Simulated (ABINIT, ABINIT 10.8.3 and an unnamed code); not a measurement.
**Al3BC (P6_3/mmc): Bethe-Salpeter spectra with ABINIT**

Wanted: excitons and ε₂ of Al3BC (P6_3/mmc), with cost.

Calculated with ABINIT 10.8.3 and the unnamed code; PBEsol and many-body steps on it, plane waves.

## (1) The structure

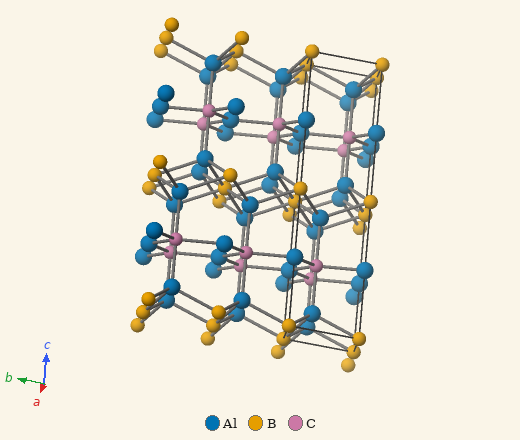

The starting structure, seen from a free direction (aluminium blue, boron orange, carbon pink). 2×3×1 cells are drawn. Bonds to atoms that aren't drawn are left out. Some periodic images of atoms are drawn too.

The cell and positions are those that the Materials Project relaxed with its own functionals (PBE, PBE+U or r2SCAN), kept fixed.

## (2) Empty states on the mesh, 3×3×1 mesh, 81 bands

This step: ABINIT 10.8.3; DFT, PBEsol, plane waves, norm-conserving pseudopotentials.

The sums over transitions need many empty states on a uniform mesh; this step solves for them.

run.abi reads:

```
acell 3*1.0 Angstrom
rprim 
  3.481176662135 0.000000000017 0.000000000000
  -1.740588331082 3.014787424462 0.000000000000
  0.000000000000 0.000000000000 11.468372060000
ntypat 3
znucl 13 5 6
natom 10
typat 1 1 1 1 1 1 2 2 3 3
xred 
  0.666666666667 0.333333333333 0.924244960000
  0.333333333333 0.666666666667 0.075755040000
  0.333333333333 0.666666666667 0.424244960000
  0.666666666667 0.333333333333 0.575755040000
  0.000000000000 0.000000000000 0.750000000000
  0.000000000000 0.000000000000 0.250000000000
  0.000000000000 0.000000000000 0.000000000000
  0.000000000000 0.000000000000 0.500000000000
  0.333333333333 0.666666666667 0.250000000000
  0.666666666667 0.333333333333 0.750000000000
pp_dirpath "pseudos"
pseudos "Al.upf, B.upf, C.upf"
ecut 37
ngkpt 3 3 1
nshiftk 1
shiftk 0 0 0
kptopt 1
chksymbreak 0
iscf -2
irdden 1
istwfk *1
nband 81
nbdbuf 6
tolwfr 1e-09
nstep 60
prtvol 0
indata_prefix "in"
outdata_prefix "out"
tmpdata_prefix "tmp"
```

The run is started by

```
$ OMP_NUM_THREADS=1 mpirun -n 4 abinit run.abi > log
```

Numbers of over 12 decimals in the logs are rounded to 6 here.

The program printed:

```text
.Version 10.8.3 of ABINIT. v10.8.2 released Aug 2026.

 Symmetries : space group P6_3/m m c (#194); Bravais hP (primitive hexag.)
[... echo of the input left out ...]
== DATASET  1 ==================================================================
-   mpi_nproc: 4, omp_nthreads: 1 (-1 if OMP is not activated)
-    --> not optimal distribution: autoparal keyword recommended in input file <--

--- !DatasetInfo
iteration_state: {dtset: 1, }
dimensions: {natom: 10, nkpt: 3, mband: 81, nsppol: 1, nspinor: 1, nspden: 1, mpw: 8811, }
cutoff_energies: {ecut:  37.0, pawecutdg:  -1.0, }
[...]
1.12237    1.17020    1.18575    1.18575    1.19366    1.19366    1.20493    1.23513
   1.23513    1.29712    1.29712    1.33087    1.36526    1.36741    1.36752    1.38493
   1.38719
 prteigrs : prtvol=0 or 1, do not print more k-points.

== END DATASET(S) ==============================================================
================================================================================

 -outvars: echo values of variables after computation  --------
            nband          81
             nkpt           3
          spgroup         194
 [... the other variables as echoed above ...]

 Calculation completed.
```

It took 35 s on 4 MPI ranks of Arm Neoverse V1, shared host; peak memory 0.37 GiB; 2.3 min of CPU time.

Numbers from this step:

```yaml
gap: 1.055 eV
k_of_the_valence_top: 0, 0, 0
k_of_the_conduction_bottom: 0.3333, 0, 0
least_direct_gap: 1.610 eV
k_points_computed: 3
lowest_point_of_the_top_converged_band_above_the_valence_top: 25.20 eV
```

On this mesh the gap is 1.055 eV.

The density comes from a self-consistent run that is not shown.

## (3) Screening, 3×3×1 mesh, 75 bands, screening to 98 eV

The RPA dielectric matrix is built and inverted for each q.

This step: RPA screening on PBEsol, plane waves, norm-conserving pseudopotentials.

run.abi: that of step 2 with these lines changed.

```diff
@@ -28,10 +28,11 @@
 chksymbreak 0
-iscf -2
-irdden 1
 istwfk *1
-nband 81
-nbdbuf 6
-tolwfr 1e-09
-nstep 60
-prtvol 0
+occopt 1
+irdwfk 1
+optdriver 3
+nband 75
+ecuteps 3.6
+inclvkb 2
+awtr 1
+symchi 1
 indata_prefix "in"
```

The program printed:

```text
.Version 10.8.3 of ABINIT. v10.8.2 released Aug 2026.

 Symmetries : space group P6_3/m m c (#194); Bravais hP (primitive hexag.)
[... echo of the input left out ...]
== DATASET  1 ==================================================================
-   mpi_nproc: 4, omp_nthreads: 1 (-1 if OMP is not activated)

--- !DatasetInfo
iteration_state: {dtset: 1, }
dimensions: {natom: 10, nkpt: 3, mband: 75, nsppol: 1, nspinor: 1, nspden: 1, mpw: 8811, }
cutoff_energies: {ecut:  37.0, pawecutdg:  -1.0, }
[...]
--------------------------------------------------------------------------------
[... chi0 elements left out ...]
 For q-point:  0.000010 0.000020 0.000030
  dielectric constant =  17.8736
  dielectric constant without local fields =  19.7959

  Average fulfillment of the sum rule on Im[epsilon] for q-point    1 :     68.79  [%]
[... wings left out ...]
  q-point number  2        q = ( 0.333333, 0.000000, 0.000000) [r.l.u.]
--------------------------------------------------------------------------------
[... chi0 elements left out ...]
  Average fulfillment of the sum rule on Im[epsilon] for q-point    2 :     65.38  [%]

 [... 1 further q-points ...]
```

Elapsed: 15 s, on 4 MPI ranks; peak memory 1 GiB.

This step gave:

```
ε∞ with local fields, on this mesh, along the program's q direction : 17.87
the same without local fields                                       : 19.80
plasma frequency                                                    : 19.15 eV
plane waves in the screening matrix                                 : 265
```

Local fields lower ε∞ by 10 %. On a Γ-centred mesh this coarse the value itself is usually too large, while a short band sum pulls it down.

## (4) Self-energy, 3×3×1 mesh, 75 bands, screening to 98 eV

The self-energy is evaluated for the states that the input lists, and the levels follow from it, in one-shot runs by the linearised quasiparticle equation.

This step: G0W0 on PBEsol, plane waves, norm-conserving pseudopotentials.

run.abi: that of step 3 with these lines changed.

```diff
@@ -31,8 +31,17 @@
 irdwfk 1
-optdriver 3
+optdriver 4
 nband 75
+gwcalctyp 0
+ecutsigx 37
+symsigma 1
+nkptgw 2
+kptgw 
+  0.0000000000 0.0000000000 0.0000000000
+  0.3333333333 0.0000000000 0.0000000000
+bdgw 
+  15 18
+  15 18
 ecuteps 3.6
-inclvkb 2
-awtr 1
-symchi 1
+irdscr 1
+ppmodel 1
 indata_prefix "in"
```

The program printed:

```text
.Version 10.8.3 of ABINIT. v10.8.2 released Aug 2026.

 Symmetries : space group P6_3/m m c (#194); Bravais hP (primitive hexag.)
[... echo of the input left out ...]
== DATASET  1 ==================================================================
-   mpi_nproc: 4, omp_nthreads: 1 (-1 if OMP is not activated)

--- !DatasetInfo
iteration_state: {dtset: 1, }
dimensions: {natom: 10, nkpt: 3, mband: 75, nsppol: 1, nspinor: 1, nspden: 1, mpw: 8811, }
cutoff_energies: {ecut:  37.0, pawecutdg:  -1.0, }
[...]
Band     E0 <VxcDFT>   SigX SigC(E0)      Z dSigC/dE  Sig(E)    E-E0       E
[...]
17   9.042  -9.659  -5.304  -3.584   0.799  -0.252  -9.043   0.615   9.658
       18   9.511  -9.906  -5.623  -3.502   0.796  -0.256  -9.284   0.622  10.133

== END DATASET(S) ==============================================================
================================================================================

 -outvars: echo values of variables after computation  --------
           etotal      0.0000000000E+00
            nband          75
             nkpt           3
          spgroup         194
 [... the other variables as echoed above ...]

 Calculation completed.
```

Elapsed: 8.1 s, on 4 MPI ranks; peak memory 0.69 GiB.

Numbers from this step:

```
G0W0 gap on the points computed              : 1.398 eV
starting gap on the mesh                     : 1.055 eV
k of the valence top                         : 0, 0, 0
k of the conduction bottom                   : 0.3333, 0, 0
least direct G0W0 gap on the computed points : 2.018 eV
```

The gap on the mesh goes from 1.05 eV to 1.40 eV, a correction of +0.34 eV.

The gap opens by 0.343 eV; the next steps shift the empty bands rigidly by 0.343 eV. The least direct G0W0 gap is 2.018 eV, so this shift leaves the direct transitions −0.06 eV off.

## (5) Excitons

Optical absorption needs the electron-hole interaction, solved here in a basis of vertical transitions on the mesh.

This step: Bethe-Salpeter equation on PBEsol with a scissors shift, plane waves, norm-conserving pseudopotentials.

run.abi: that of step 4 with these lines changed.

```diff
@@ -31,17 +31,17 @@
 irdwfk 1
-optdriver 4
-nband 75
-gwcalctyp 0
-ecutsigx 37
-symsigma 1
-nkptgw 2
-kptgw 
-  0.0000000000 0.0000000000 0.0000000000
-  0.3333333333 0.0000000000 0.0000000000
-bdgw 
-  15 18
-  15 18
+optdriver 99
+bs_calctype 1
+mbpt_sciss 0.343 eV
+bs_loband 6
+nband 27
+bs_exchange_term 1
+bs_coulomb_term 11
+bs_coupling 0
+bs_algorithm 1
+bs_freq_mesh 0 8 0.05 eV
+zcut 0.15 eV
 ecuteps 3.6
+ecutwfn 18.5
+inclvkb 2
 irdscr 1
-ppmodel 1
 indata_prefix "in"
```

The program printed:

```text
.Version 10.8.3 of ABINIT. v10.8.2 released Aug 2026.

 Symmetries : space group P6_3/m m c (#194); Bravais hP (primitive hexag.)
[... echo of the input left out ...]
== DATASET  1 ==================================================================
-   mpi_nproc: 4, omp_nthreads: 1 (-1 if OMP is not activated)

--- !DatasetInfo
iteration_state: {dtset: 1, }
dimensions: {natom: 10, nkpt: 3, mband: 27, nsppol: 1, nspinor: 1, nspden: 1, mpw: 3097, }
cutoff_energies: {ecut:  18.5, pawecutdg:  -1.0, }
electrons: {nelect:   3.20000000E+01, charge:   0.00000000E+00, occopt:   1.00000000E+00, tsmear:   1.00000000E-02, }

 Exciton: Calculation of dielectric properties by solving the Bethe-Salpeter equation
 in frequency domain and reciprocal space on a transitions basis set.
 Based on a program developed by L. Reining, V. Olevano, F. Sottile,
 S. Albrecht, and G. Onida. Incorporated in ABINIT by M. Giantomassi.

.Using double precision arithmetic ; gwpc =  8

[... cell and pseudopotentials left out ...]
--------------------------------------------------------------------------------

 ==== K-mesh for the wavefunctions ====
 Number of points in the irreducible wedge :     3
[... list of points left out ...]
 Together with 24 symmetry operations and time-reversal symmetry
 yields     9 points in the full Brillouin Zone.

 ==== Q-mesh for the screening function ====
 Number of points in the irreducible wedge :     3
[... list of points left out ...]
 Together with 24 symmetry operations and time-reversal symmetry
 yields     9 points in the full Brillouin Zone.

 vcoul_init : cutoff-mode = AUXILIARY_FUNCTION
 q-points for optical limit:   1
     1)      0.000010    0.000020    0.000030
 setmesh: FFT mesh size selected  =    15x   15x   64
          total number of points  =        14400

 ==== Fundamental parameters for the solution of the Bethe-Salpeter equation: ====
 Algorithm: Direct diagonalization.
 Dimension of the v, W matrices,  npweps  = 265
 Cutoff for the wavefunctions,    npwwfn  = 3053
 Number of k-points in the IBZ,   nkibz   = 3
 Highest empty band included,     nband   = 27
 === Spin UP ===
 Number of resonant transitions          1089
 Lowest occupied state                   6
 Highest occupied state                  16
 Lowest unoccupied state                 17
 Highest unoccupied state                27
 Minimum frequency [eV]           Emin    =   0.00
 Maximum frequency [eV]           Emax    =   8.00
 Frequency step [eV]              dE      =   0.05
 Lorentzian broadening [eV]       eta     =   0.15
 RPA L0 with KS energies and KS wavefunctions
 Scissors operator energy [eV] =          0.34
 Local fields effects (v term) included
 Excitonic effects (W term) included
 Full W_GG' included
 W is read from an external SCR file
 Resonant-only calculation (Hermitian case)

 Calculating epsilon_Macro(q-->0,w), along the following directions:
 q = (  0.906725  0.000000  0.000000) [r.l.u.]
 q = (  0.000000  0.906725  0.000000) [r.l.u.]
 q = (  0.000000  0.000000  3.449219) [r.l.u.]
 q = (  1.046996 -0.523498  0.000000) [r.l.u.]
 q = (  0.000000  0.906725  0.000000) [r.l.u.]
 q = (  0.000000  0.000000  3.449219) [r.l.u.]
 Number of electrons calculated from density =   31.9959; Expected =   32.0000
 average of density, n =  0.039393
 r_s =    1.8232
 omega_plasma =   19.1453 [eV]

. Writing resonant excitonic Hamiltonian on file out_BSR; file size=   0.01 [Gb].
 Direct diagonalization of the resonant excitonic Hamiltonian, Matrix size= 1089
. Using LAPACK sequential version.
 Excitonic eigenvalues in eV up to n=   32
   1.76492   1.76493   1.89832   1.89834   2.33809   2.33810   2.33889   2.41114
   2.44730   2.44730   2.45479   2.46301   2.46303   2.46919   2.46926   2.78877
   2.78998   2.79622   2.79631   2.82835   2.89859   2.89878   2.90022   2.90024
   2.90503   2.97033   2.97493   2.97499   2.98567   2.98580   2.98692   3.01266

 First excitonic eigenvalue=    1.76 [eV]
 Last  excitonic eigenvalue=   24.67 [eV]

 GW  direct gap       1.95  0.00 [eV]
 EXC direct gap       1.76  0.00 [eV]
 EXC binding energy   0.19  0.00 [eV]

 Excitonic eigenvalues up to the GW energy gap [eV]
  1 (  1.76  0.00)
  2 (  1.76  0.00)
  3 (  1.90  0.00)
  4 (  1.90  0.00)

 Macroscopic dielectric function:
 omega [eV] <KS_RPA_nlf>  <GW_RPA_nlf>  <BSE>
   0.0000  19.2117   0.0000  17.6184   0.0000  19.8914   0.0000
   0.0500  19.2157   0.0243  17.6213   0.0175  19.8957   0.0263
   0.1000  19.2277   0.0488  17.6300   0.0351  19.9087   0.0526
   0.1500  19.2479   0.0734  17.6445   0.0527  19.9304   0.0792
   0.2000  19.2761   0.0983  17.6648   0.0705  19.9610   0.1061
   0.2500  19.3126   0.1236  17.6911   0.0885  20.0004   0.1334
   0.3000  19.3575   0.1493  17.7233   0.1068  20.0489   0.1612
   0.3500  19.4110   0.1757  17.7617   0.1254  20.1066   0.1896
   0.4000  19.4733   0.2028  17.8062   0.1444  20.1738   0.2188
   0.4500  19.5446   0.2308  17.8571   0.1638  20.2508   0.2489

 Writing KS-RPA macroscopic dielectric function without local fields to file: out_RPA_NLF_MDF
 Writing GW-RPA macroscopic dielectric function without local fields to file: out_GW_NLF_MDF
 Writing EXC Macroscopic dielectric function to file: out_EXC_MDF

== END DATASET(S) ==============================================================
================================================================================

 -outvars: echo values of variables after computation  --------
           etotal      0.0000000000E+00
            nband          27
             nkpt           3
          spgroup         194
 [... the other variables as echoed above ...]

 Calculation completed.
```

Wall time 36 s (4 MPI ranks); peak memory 0.44 GiB; 2.4 min of CPU time.

Numbers from this step:

* direct gap of the transition levels: 1.953 eV
* transitions in the window: 1089
* first strong exciton (over a fiftieth of the strongest listed): 1.765 eV
* lowest state: 1.765 eV
* binding of the lowest state below the direct gap: 0.1882 eV
* Coulomb term of one mesh cell: 0.2228 eV

The binding is 0.84 times the screened Coulomb term of one mesh cell (0.22 eV), so it is not shown settled.

The lowest state lies at 1.765 eV, 0.188 eV under the direct gap.

Lines within 3 meV are set at the lowest of them, and the highest group, which the list may cut short, is left out; lines within 3 meV are set at the lowest of them, and the highest group, which the list may cut short, is left out. Lines of the exciton spectrum (strongest = 100):

| position (eV) | lines merged | oscillator strength, relative |
| --- | --- | --- |
| 1.765 | 2 | 7.0 |
| 1.898 | 2 | 0.0 |
| 2.338 | 3 | 100 |
| 2.411 | 1 | 56 |
| 2.447 | 2 | 0.0 |
| 2.455 | 1 | 0.0 |
| 2.463 | 2 | 0.0 |

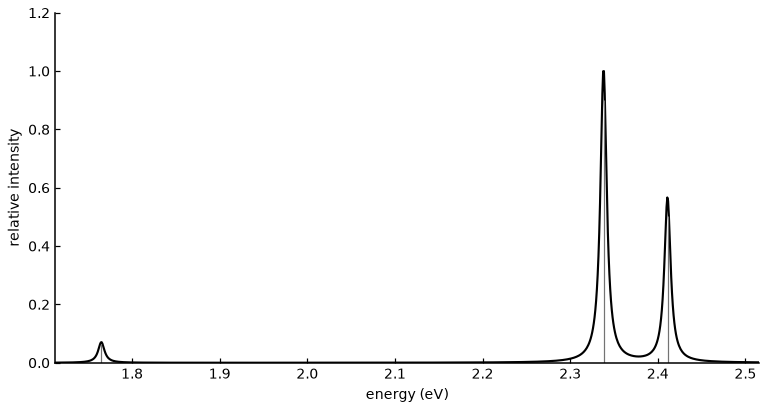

The exciton spectrum, broadened with Lorentzians of width 0.0087 eV; bars mark the lines.

The ε₂ has structure finer than the step of the table below, so its rows give means over 0.5 eV, whole bins alone (the curve runs from 0 to 7.95 eV). Peaks (eV: height): BSE 2.35: 29.1, 2.80: 29.7, 3.85: 66.3, 5.70: 16.8; no electron-hole interaction 2.60: 22.0, 3.00: 25.7, 4.20: 56.0, 6.00: 22.3; Kohn-Sham, no shift 2.25: 21.9, 2.70: 25.6, 3.85: 56.2, 5.65: 22.2.

Mean over the three Cartesian directions of q; broadening 0.15 eV; transition window only. Limits: finite bands, cutoff and mesh; coarse k mesh; exciton not shown settled in the k mesh. The ε₂ by photon energy; means over each step:

| photon energy (eV) | BSE | no electron-hole interaction | Kohn-Sham, no shift |
| --- | --- | --- | --- |
| 0.5 | 0.285 | 0.186 | 0.265 |
| 1.0 | 0.719 | 0.439 | 0.677 |
| 1.5 | 2.02 | 0.958 | 1.94 |
| 2.0 | 7.83 | 2.75 | 9.15 |
| 2.5 | 23.9 | 14.1 | 20.1 |
| 3.0 | 20.0 | 19.6 | 14.4 |
| 3.5 | 37.4 | 16.6 | 30.9 |
| 4.0 | 44.3 | 39.8 | 43.6 |
| 4.5 | 19.3 | 37.4 | 23.2 |
| 5.0 | 10.3 | 17.3 | 10.8 |
| 5.5 | 11.3 | 9.62 | 15.6 |
| 6.0 | 11.7 | 17.8 | 14.5 |
| 6.5 | 9.39 | 12.9 | 13.2 |
| 7.0 | 7.78 | 12.7 | 7.31 |
| 7.5 | 3.04 | 5.01 | 3.68 |

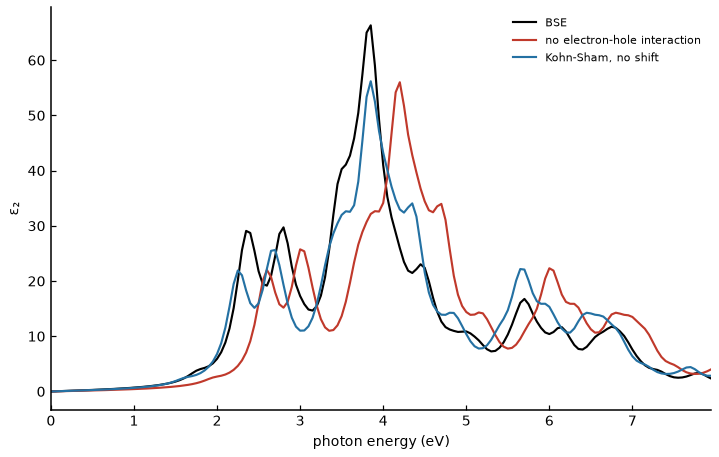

ε₂ against photon energy.

## (6) Triplet (no exchange term)

run.abi: that of step 5 with these lines changed.

```diff
@@ -34,5 +34,5 @@
 mbpt_sciss 0.343 eV
-bs_loband 6
-nband 27
-bs_exchange_term 1
+bs_loband 8
+nband 21
+bs_exchange_term 0
 bs_coulomb_term 11
@@ -40,3 +40,3 @@
 bs_algorithm 1
-bs_freq_mesh 0 8 0.05 eV
+bs_freq_mesh 0 6 0.05 eV
 zcut 0.15 eV
```

The program printed:

```text
.Version 10.8.3 of ABINIT. v10.8.2 released Aug 2026.

 Symmetries : space group P6_3/m m c (#194); Bravais hP (primitive hexag.)
[... echo of the input left out ...]
== DATASET  1 ==================================================================
-   mpi_nproc: 4, omp_nthreads: 1 (-1 if OMP is not activated)

--- !DatasetInfo
iteration_state: {dtset: 1, }
dimensions: {natom: 10, nkpt: 3, mband: 21, nsppol: 1, nspinor: 1, nspden: 1, mpw: 3097, }
cutoff_energies: {ecut:  18.5, pawecutdg:  -1.0, }
electrons: {nelect:   3.20000000E+01, charge:   0.00000000E+00, occopt:   1.00000000E+00, tsmear:   1.00000000E-02, }

 Exciton: Calculation of dielectric properties by solving the Bethe-Salpeter equation
 in frequency domain and reciprocal space on a transitions basis set.
 Based on a program developed by L. Reining, V. Olevano, F. Sottile,
 S. Albrecht, and G. Onida. Incorporated in ABINIT by M. Giantomassi.

.Using double precision arithmetic ; gwpc =  8

[... cell and pseudopotentials left out ...]
--------------------------------------------------------------------------------

 ==== K-mesh for the wavefunctions ====
 Number of points in the irreducible wedge :     3
[... list of points left out ...]
 Together with 24 symmetry operations and time-reversal symmetry
 yields     9 points in the full Brillouin Zone.

 ==== Q-mesh for the screening function ====
 Number of points in the irreducible wedge :     3
[... list of points left out ...]
 Together with 24 symmetry operations and time-reversal symmetry
 yields     9 points in the full Brillouin Zone.

 vcoul_init : cutoff-mode = AUXILIARY_FUNCTION
 q-points for optical limit:   1
     1)      0.000010    0.000020    0.000030
 setmesh: FFT mesh size selected  =    15x   15x   64
[...]
Number of electrons calculated from density =   31.9959; Expected =   32.0000
 average of density, n =  0.039393
 r_s =    1.8232
 omega_plasma =   19.1453 [eV]

. Writing resonant excitonic Hamiltonian on file out_BSR; file size=   0.00 [Gb].
 Direct diagonalization of the resonant excitonic Hamiltonian, Matrix size= 405
. Using LAPACK sequential version.
 Excitonic eigenvalues in eV up to n=   32
   1.74450   1.74450   1.88226   1.88227   2.29350   2.29351   2.30673   2.32321
   2.42404   2.42409   2.44105   2.44106   2.45296   2.45299   2.45451   2.72238
   2.72687   2.72689   2.74938   2.82884   2.87100   2.87879   2.87883   2.89641
   2.89644   2.90580   2.90785   2.90792   2.94768   2.95330   2.97268   2.97274

 First excitonic eigenvalue=    1.74 [eV]
 Last  excitonic eigenvalue=    9.41 [eV]

 GW  direct gap       1.95  0.00 [eV]
 EXC direct gap       1.74  0.00 [eV]
 EXC binding energy   0.21  0.00 [eV]

 Excitonic eigenvalues up to the GW energy gap [eV]
  1 (  1.74  0.00)
  2 (  1.74  0.00)
  3 (  1.88  0.00)
  4 (  1.88  0.00)

 Macroscopic dielectric function:
 omega [eV] <KS_RPA_nlf>  <GW_RPA_nlf>  <BSE>
   0.0000  17.0430   0.0000  15.5691   0.0000  18.2570   0.0000
   0.0500  17.0468   0.0233  15.5719   0.0167  18.2617   0.0284
   0.1000  17.0584   0.0468  15.5801   0.0334  18.2757   0.0570
[...]
0.4000  17.2939   0.1947  15.7481   0.1376  18.5628   0.2379
   0.4500  17.3623   0.2216  15.7966   0.1562  18.6464   0.2711

 Writing KS-RPA macroscopic dielectric function without local fields to file: out_RPA_NLF_MDF
 Writing GW-RPA macroscopic dielectric function without local fields to file: out_GW_NLF_MDF
 Writing EXC Macroscopic dielectric function to file: out_EXC_MDF

== END DATASET(S) ==============================================================
================================================================================

 -outvars: echo values of variables after computation  --------
           etotal      0.0000000000E+00
            nband          21
             nkpt           3
          spgroup         194
 [... the other variables as echoed above ...]

 Calculation completed.
```

It took 10 s on 4 MPI ranks; peak memory 0.42 GiB.

The lowest triplet lies at 1.744 eV; without spin-orbit coupling triplets are dark, so no spectrum is read.

(Part 1 of 3 ends here.)

[Paths, hosts, dates, memory and timing lines, banners, echoed tables and standing remarks are left out of the program output.]

[Logs are printed without paths, hosts, clocks, repeated set-up lines and the standing remarks that a program may print on its own settings, such as how far it seeks lower states.]

[Runs of the session that timed out or met a known fault of the program may be left out.]

[Hosts, paths, dates, database ids (printed as entryN), source tags and the programs' standing remarks are cut or masked in the printed files.]

[G0W0 gaps are taken among the corrected bands and points alone; a level outside them can change the order at an edge.]

[Where the unnamed code stands beside ABINIT at settings called matched, ABINIT's density can come from a denser mesh and the files from another edition; pairs whose starting gaps differed by over 0.03 eV were left out, so agreement reads better than it is.]
